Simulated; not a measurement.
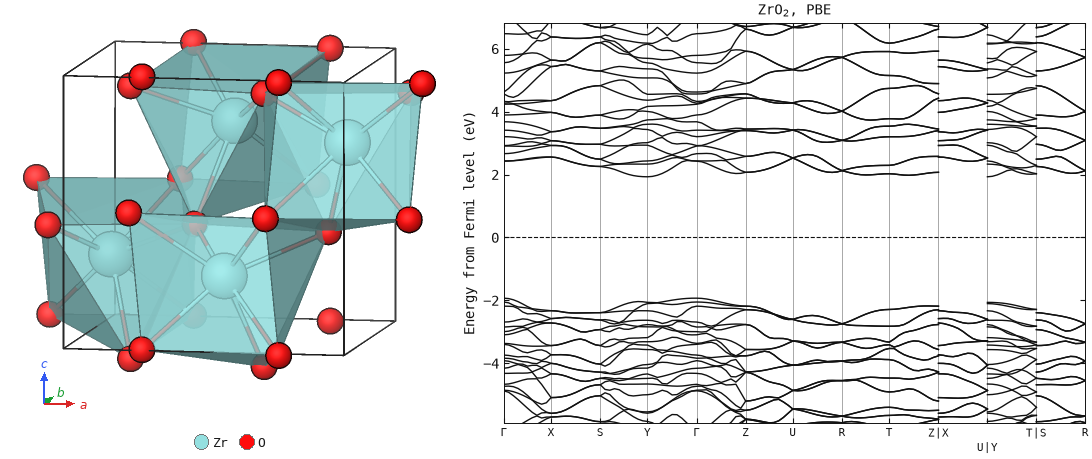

Band structure, beside the structure. Energies are counted from the Fermi level.

This input was run:

```
crystal:
  lattice:
    - [5.3231351441, 0.0, 0.0]
    - [0.0, 5.0979612691, 0.0]
    - [0.0, 0.0, 5.1280802681]
  atoms:
    - { symbol: Zr, position: [0.9694676258, 0.234194924, 0.7502417917] }
    - { symbol: Zr, position: [0.0305323742, 0.765805076, 0.2502417917] }
    - { symbol: Zr, position: [0.4694676258, 0.765805076, 0.7502417917] }
    - { symbol: Zr, position: [0.5305323742, 0.234194924, 0.2502417917] }
    - { symbol: O, position: [0.635402983, 0.4347298131, 0.8952186811] }
    - { symbol: O, position: [0.364597017, 0.5652701869, 0.3952186811] }
    - { symbol: O, position: [0.135402983, 0.5652701869, 0.8952186811] }
    - { symbol: O, position: [0.864597017, 0.4347298131, 0.3952186811] }
    - { symbol: O, position: [0.7736924214, 0.9651870497, 0.9985395172] }
    - { symbol: O, position: [0.2263075786, 0.0348129503, 0.4985395172] }
    - { symbol: O, position: [0.2736924214, 0.0348129503, 0.9985395172] }
    - { symbol: O, position: [0.7263075786, 0.9651870497, 0.4985395172] }
basis:
  ecutwfc: 420
kpoints:
  mp_grid: { grid: [4, 6, 6] }
  band_path:
    path:
      - [[0.0, 0.0, 0.0], [0.5, 0.0, 0.0], [0.5, 0.5, 0.0], [0.0, 0.5, 0.0], [0.0, 0.0, 0.0], [0.0, 0.0, 0.5], [0.5, 0.0, 0.5], [0.5, 0.5, 0.5], [0.0, 0.5, 0.5], [0.0, 0.0, 0.5]]
      - [[0.5, 0.0, 0.0], [0.5, 0.0, 0.5]]
      - [[0.0, 0.5, 0.0], [0.0, 0.5, 0.5]]
      - [[0.5, 0.5, 0.0], [0.5, 0.5, 0.5]]
    npoints: 10
hamiltonian:
  xc: pbe
scf:
  occupations: { method: gaussian, width: 0.02 }
  n_extra_bands: 30
output:
  forces: true
  stress: true
  eigenvalues: true
  populations: true
  dos: { projected: true, de: 0.02, nscf_kmesh: { grid: [6, 9, 9] } }
  bader: false
  write_density: true
  write_potential: true
  elf: true
  volumetric_format: npy
```

Launched with:
```bash
dft run input.yaml --threads 1 --pin off --max-ram 2560MiB --backend cpu --events-out ev --progress --plain --runs-dir out
```

Read off the fundamental gap and say whether it is direct.

The bands leave a gap. The gap along this path is 3.86 eV and indirect, from the valence-band top at Γ to the conduction-band bottom at Y; the smallest direct gap is 3.98 eV, between S and Y.

What are the direct gaps at U, S and R?

The direct gaps are 5.13 eV at U, 4.65 eV at S and 4.87 eV at R.

How many bands meet at the valence-band top?

The top valence level at Γ is a single band, not degenerate (spin aside). The next level lies only 0.12 eV lower.

Timing: the PBE single point behind this (12 atoms in its input) took 2.5 min on one thread of Intel Xeon Platinum 8488C (Sapphire Rapids), with a peak memory of 0.99 GiB. The host was shared, and the program was a development build.
